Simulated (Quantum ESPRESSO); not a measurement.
# GaN (F-43m): what a setting does to the phonons

Aim: how the phonons of GaN (F-43m) move with one setting, and at what cost.

Program: Quantum ESPRESSO 7.5. Level of theory: DFT LDA, scalar-relativistic, plane waves, PseudoDojo norm-conserving pseudopotentials. Results are calculated unless marked as measured.

## 1. The structure

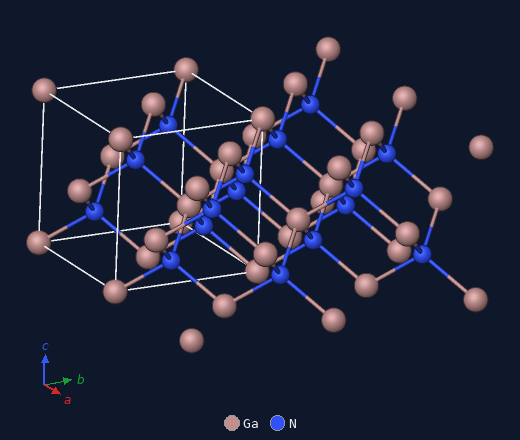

Start, viewed slightly off an axis; gallium pink, nitrogen blue. 2×2×1 cells are drawn. This picture shows the conventional cell, with its axes. Bonds to atoms that aren't drawn are left out. Some periodic images of atoms are drawn too.

Structure file:

```cif
data_structure
_symmetry_space_group_name_H-M 'F-43m'
_symmetry_Int_Tables_number 216
_cell_length_a 4.5070
_cell_length_b 4.5070
_cell_length_c 4.5070
_cell_angle_alpha 90.000
_cell_angle_beta 90.000
_cell_angle_gamma 90.000
_cell_volume 91.55
loop_
_atom_site_label
_atom_site_type_symbol
_atom_site_symmetry_multiplicity
_atom_site_Wyckoff_symbol
_atom_site_fract_x
_atom_site_fract_y
_atom_site_fract_z
_atom_site_occupancy
Ga1 Ga 4 a 0.00000 0.00000 0.00000 1
N1 N 4 c 0.75000 0.25000 0.75000 1
```

## 2. A probe with smearing

Before anything dear is run, a loose run with smearing shows whether this is a metal and how far the cell is from rest.

Contents of probe.in:

```
&CONTROL
  calculation = 'scf'
  prefix      = 'x'
  outdir      = './tmp'
  pseudo_dir  = './pseudo'
  tprnfor     = .true.
  tstress     = .true.
  verbosity   = 'high'
/
&SYSTEM
  ibrav       = 0
  nat         = 2
  ntyp        = 2
  ecutwfc     = 84.0
  occupations = 'smearing'
  smearing    = 'gaussian'
  degauss     = 0.01
/
&ELECTRONS
  conv_thr         = 1.0d-07
  mixing_beta      = 0.7
  electron_maxstep = 100
/
ATOMIC_SPECIES
 Ga     69.7230  Ga.upf
 N      14.0070  N.upf
CELL_PARAMETERS angstrom
    -2.253500610    0.000000000    2.253500610
     0.000000000    2.253500610    2.253500610
    -2.253500610    2.253500610    0.000000000
ATOMIC_POSITIONS crystal
 Ga     0.000000000   0.000000000   0.000000000
 N      0.750000000   0.750000000   0.750000000
K_POINTS automatic
 8 8 8 0 0 0
```

Started as:

```console
$ OMP_NUM_THREADS=1 mpirun -n 4 pw.x -nk 4 -in probe.in > probe.out
```

The log of the run:

```text
[banners, grids, parts of the stress and lines that vanish by symmetry left out]
Program PWSCF v.7.5
     Message from routine setup:
     using ibrav=0 with symmetry is DISCOURAGED, use correct ibrav instead
[...]
kinetic-energy cutoff     =      84.0000  Ry
     charge density cutoff     =     336.0000  Ry
     scf convergence threshold =      1.0E-07
[...]
Exchange-correlation= SLA  PW   NOGX NOGC
                           (   1   4   0   0   0   0   0)
[...]
24 Sym. Ops. (no inversion) found
[...]
(     0          1          0      )
                  (     0          0          1      )
[...]
(  0.0000000  1.0000000  0.0000000 )
                  ( -0.0000000 -0.0000000  1.0000000 )
[...]
(     1          0         -1      )
                  (     0          0         -1      )
[...]
(  0.0000000  1.0000000  0.0000000 )
[...]
(    -1          0          1      )
                  (    -1          0          0      )
[...]
( -0.0000000 -0.0000000  1.0000000 )
                  (  0.0000000 -1.0000000 -0.0000000 )
[...]
number of k points=    29  Gaussian smearing, width (Ry)=  0.0100
[...]
End of self-consistent calculation
[...]
the Fermi energy is    11.2208 ev
!    total energy              =    -173.54813318 Ry
[...]
convergence has been achieved in   8 iterations
[...]
atom    1 type  1   force =     0.00000000    0.00000000    0.00000000
     atom    2 type  2   force =     0.00000000    0.00000000    0.00000000
[...]
Total force =     0.000000     Total SCF correction =     0.000000
[...]
total   stress  (Ry/bohr**3)                   (kbar)     P=      -67.44
[...]
XML data file, charge density, pseudopotentials, collected wavefunctions

   JOB DONE.
```

Wall time 3.2 s (4 MPI ranks of Intel Xeon Platinum 8488C (Sapphire Rapids), shared host); 12 s of CPU time.

This step gave:

```
volume per atom   : 11.44 Å³
pressure          : -6.744 GPa
gap on the k-mesh : 1.769 eV
```

A gap of 1.8 eV opens on this mesh, so the crystal is taken as an insulator; the start stands at -6.7 GPa.

## 3. Relaxing the cell and atoms

The relaxation runs at a cutoff a fifth above that of the response, since stress converges more slowly with the basis than frequencies do. Forces and stress are brought to rest with tight thresholds.

Contents of relax.in:

```
&CONTROL
  calculation   = 'vc-relax'
  prefix        = 'x'
  outdir        = './tmp'
  pseudo_dir    = './pseudo'
  tprnfor       = .true.
  tstress       = .true.
  forc_conv_thr = 2.0d-05
  etot_conv_thr = 1.0d-07
  nstep         = 40
/
&SYSTEM
  ibrav       = 0
  nat         = 2
  ntyp        = 2
  ecutwfc     = 101
  occupations = 'fixed'
  nbnd        = 11
/
&ELECTRONS
  conv_thr         = 1.0d-11
  mixing_beta      = 0.7
  electron_maxstep = 100
/
&IONS
/
&CELL
  press_conv_thr = 0.2
/
ATOMIC_SPECIES
 Ga     69.7230  Ga.upf
 N      14.0070  N.upf
CELL_PARAMETERS angstrom
    -2.253500610    0.000000000    2.253500610
     0.000000000    2.253500610    2.253500610
    -2.253500610    2.253500610    0.000000000
ATOMIC_POSITIONS crystal
 Ga     0.000000000   0.000000000   0.000000000
 N      0.750000000   0.750000000   0.750000000
K_POINTS automatic
 10 10 10 0 0 0
```

Started as:

```console
$ OMP_NUM_THREADS=1 mpirun -n 4 pw.x -nk 4 -in relax.in > relax.out
```

The log of the run:

```text
[banners, grids, parts of the stress and lines that vanish by symmetry left out]
[banner, memory and clock lines left out]
Program PWSCF v.7.5

[...]
kinetic-energy cutoff     =     101.0000  Ry
     charge density cutoff     =     404.0000  Ry
     scf convergence threshold =      1.0E-11
[...]
energy convergence thresh.=      1.0E-07
     force convergence thresh. =      2.0E-05
     press convergence thresh. =      2.0E-01
     Exchange-correlation= SLA  PW   NOGX NOGC
                           (   1   4   0   0   0   0   0)
[...]
24 Sym. Ops. (no inversion) found
[...]
number of k points=    47
[...]
End of self-consistent calculation
[...]
highest occupied, lowest unoccupied level (ev):    10.2216   11.9913
!    total energy              =    -173.54819754 Ry
[...]
convergence has been achieved in  14 iterations
[...]
atom    1 type  1   force =     0.00000000    0.00000000    0.00000000
     atom    2 type  2   force =     0.00000000    0.00000000    0.00000000
     Total force =     0.000000     Total SCF correction =     0.000000
[...]
total   stress  (Ry/bohr**3)                   (kbar)     P=      -67.78
[...]
number of bfgs steps    =   0
[...]
CELL_PARAMETERS (angstrom)
[...]
ATOMIC_POSITIONS (crystal)
Ga               0.0000000000        0.0000000000        0.0000000000
N                0.7500000000        0.7500000000        0.7500000000
[...]
New effective cutoffs (rho, wfc):  412.17  103.35
[...]
End of self-consistent calculation
[...]
highest occupied, lowest unoccupied level (ev):    10.7917   12.7918
!    total energy              =    -173.54950220 Ry
[...]
convergence has been achieved in   8 iterations
[...]
atom    1 type  1   force =    -0.00000000   -0.00000000    0.00000000
     atom    2 type  2   force =     0.00000000    0.00000000   -0.00000000
     Total force =     0.000000     Total SCF correction =     0.000000
[...]
total   stress  (Ry/bohr**3)                   (kbar)     P=       -2.92
[...]
number of bfgs steps    =   1
[...]
CELL_PARAMETERS (angstrom)
[...]
ATOMIC_POSITIONS (crystal)
Ga               0.0000000000        0.0000000000       -0.0000000000
N                0.7500000000        0.7500000000        0.7500000000
[...]
New effective cutoffs (rho, wfc):  412.60  103.46
[...]
End of self-consistent calculation
[...]
highest occupied, lowest unoccupied level (ev):    10.8174   12.8277
!    total energy              =    -173.54950433 Ry
[...]
convergence has been achieved in   8 iterations
[...]
atom    1 type  1   force =     0.00000000    0.00000000    0.00000000
     atom    2 type  2   force =    -0.00000000   -0.00000000   -0.00000000
     Total force =     0.000000     Total SCF correction =     0.000000
[...]
total   stress  (Ry/bohr**3)                   (kbar)     P=        0.19
[...]
number of bfgs steps    =   2
[...]
small trust_radius: resetting bfgs history
[...]
CELL_PARAMETERS (angstrom)
[...]
ATOMIC_POSITIONS (crystal)
Ga               0.0000000000        0.0000000000       -0.0000000000
N                0.7500000000        0.7500000000        0.7500000000
[...]
New effective cutoffs (rho, wfc):  412.57  103.45
[...]
End of self-consistent calculation
[...]
highest occupied, lowest unoccupied level (ev):    10.8158   12.8255
!    total energy              =    -173.54950434 Ry
[...]
convergence has been achieved in   6 iterations
[...]
atom    1 type  1   force =     0.00000000    0.00000000    0.00000000
     atom    2 type  2   force =    -0.00000000   -0.00000000    0.00000000
     Total force =     0.000000     Total SCF correction =     0.000000
[...]
total   stress  (Ry/bohr**3)                   (kbar)     P=       -0.01
[...]
bfgs converged in   4 scf cycles and   3 bfgs steps
[...]
End of BFGS Geometry Optimization
     Final enthalpy           =    -173.5495043427 Ry
     File ./tmp/x.bfgs deleted, as requested
[...]
CELL_PARAMETERS (angstrom)
[...]
ATOMIC_POSITIONS (crystal)
Ga               0.0000000000        0.0000000000       -0.0000000000
N                0.7500000000        0.7500000000        0.7500000000
[...]
Final scf calculation at the relaxed structure.
[...]
kinetic-energy cutoff     =     101.0000  Ry
     charge density cutoff     =     404.0000  Ry
     scf convergence threshold =      1.0E-13
[...]
press convergence thresh. =      2.0E-01
     Exchange-correlation= SLA  PW   NOGX NOGC
                           (   1   4   0   0   0   0   0)
[...]
24 Sym. Ops. (no inversion) found
[...]
number of k points=    47
[...]
End of self-consistent calculation
[...]
highest occupied, lowest unoccupied level (ev):    10.8158   12.8255
!    total energy              =    -173.54949725 Ry
[...]
convergence has been achieved in  16 iterations
[...]
atom    1 type  1   force =    -0.00000000   -0.00000000    0.00000000
     atom    2 type  2   force =     0.00000000    0.00000000   -0.00000000
     Total force =     0.000000     Total SCF correction =     0.000000
[...]
total   stress  (Ry/bohr**3)                   (kbar)     P=        0.04
[...]
XML data file, charge density, pseudopotentials, collected wavefunctions
```

It took 23 s on 4 MPI ranks; 91 s of CPU time.

The steps of the relaxation:

```csv
step,energy less that of the first step (eV),largest force (eV/Å),pressure (GPa),volume (Å³)
1,0.0000,0.0000,-6.78,22.89
2,-0.0178,0.0000,-0.29,22.11
3,-0.0178,0.0000,0.02,22.07
4,-0.0178,0.0000,0.00,22.07
5,-0.0177,0.0000,0.00,22.07
```

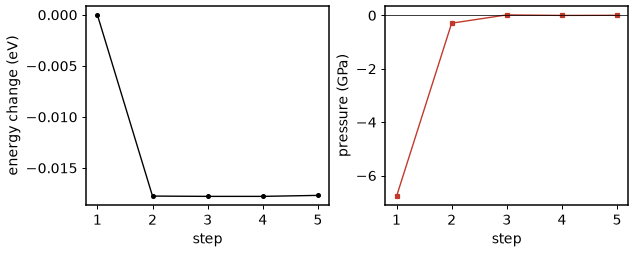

Energy and pressure along the relaxation.

| conventional cell, symmetrised | before | after | change |
| --- | --- | --- | --- |
| a (Å) | 4.507 | 4.453 | -1.2 % |
| b (Å) | 4.507 | 4.453 | -1.2 % |
| c (Å) | 4.507 | 4.453 | -1.2 % |
| volume (Å³/atom) | 11.44 | 11.04 | -3.6 % |

The relaxed structure:

```cif
data_structure
_symmetry_space_group_name_H-M 'P 1'
_symmetry_Int_Tables_number 1
_cell_length_a 3.1487
_cell_length_b 3.1487
_cell_length_c 3.1487
_cell_angle_alpha 60.000
_cell_angle_beta 60.000
_cell_angle_gamma 60.000
_cell_volume 22.07
loop_
_atom_site_label
_atom_site_type_symbol
_atom_site_fract_x
_atom_site_fract_y
_atom_site_fract_z
_atom_site_occupancy
Ga1 Ga 0.00000 0.00000 0.00000 1
N2 N 0.75000 0.75000 0.75000 1
```

The last row of the table of steps is pw.x's closing run on a basis chosen anew for the final cell, so its energy can jump.

This step gave:

```
volume per atom   : 11.04 Å³
pressure          : 0.004 GPa
gap on the k-mesh : 2.010 eV
```

The volume changes by -3.6 % from the cell with which this run began.

## 4. Ground state

The response is built on this ground state, so it is converged far tighter than an energy would need. With a gap, occupations are fixed, which also allows the response to an electric field.

Contents of scf.in:

```
&CONTROL
  calculation = 'scf'
  prefix      = 'x'
  outdir      = './tmp'
  pseudo_dir  = './pseudo'
  tprnfor     = .true.
  tstress     = .true.
/
&SYSTEM
  ibrav       = 0
  nat         = 2
  ntyp        = 2
  ecutwfc     = 84.0
  occupations = 'fixed'
  nbnd        = 11
/
&ELECTRONS
  conv_thr         = 1.0d-12
  mixing_beta      = 0.7
  electron_maxstep = 100
/
ATOMIC_SPECIES
 Ga     69.7230  Ga.upf
 N      14.0070  N.upf
CELL_PARAMETERS angstrom
    -2.226472963    0.000000000    2.226472963
     0.000000000    2.226472963    2.226472963
    -2.226472963    2.226472963    0.000000000
ATOMIC_POSITIONS crystal
 Ga     0.000000000   0.000000000   0.000000000
 N      0.750000000   0.750000000   0.750000000
K_POINTS automatic
 12 12 12 0 0 0
```

Started as:

```console
$ OMP_NUM_THREADS=1 mpirun -n 4 pw.x -nk 4 -in scf.in > scf.out
```

The log of the run:

```text
[banners, grids, parts of the stress and lines that vanish by symmetry left out]
[banner, memory and clock lines left out]
Program PWSCF v.7.5

[...]
kinetic-energy cutoff     =      84.0000  Ry
     charge density cutoff     =     336.0000  Ry
     scf convergence threshold =      1.0E-12
[...]
Exchange-correlation= SLA  PW   NOGX NOGC
                           (   1   4   0   0   0   0   0)
[...]
24 Sym. Ops. (no inversion) found
[...]
number of k points=    72
[...]
End of self-consistent calculation
[...]
highest occupied, lowest unoccupied level (ev):    10.8158   12.8255
!    total energy              =    -173.54946738 Ry
[...]
convergence has been achieved in  13 iterations
[...]
atom    1 type  1   force =    -0.00000000    0.00000000    0.00000000
     atom    2 type  2   force =     0.00000000   -0.00000000   -0.00000000
     Total force =     0.000000     Total SCF correction =     0.000000
[...]
total   stress  (Ry/bohr**3)                   (kbar)     P=        0.08
[...]
XML data file, charge density, pseudopotentials, collected wavefunctions
```

Elapsed: 6.6 s, on 4 MPI ranks.

This step gave:

- pressure: 0.008 GPa

The cell stands at 0.008 GPa, close enough for phonons.

(Continued in part 2 of 5.)

[Host names and launcher messages were left out of these logs when they were recorded.]

[Logs are printed without paths, hosts, clocks, repeated set-up lines and the standing remarks that a program may print on its own settings, such as how far it seeks lower states.]

[Hosts, paths, dates, database ids (printed as entryN), source tags and the programs' standing remarks are cut or masked in the printed files.]
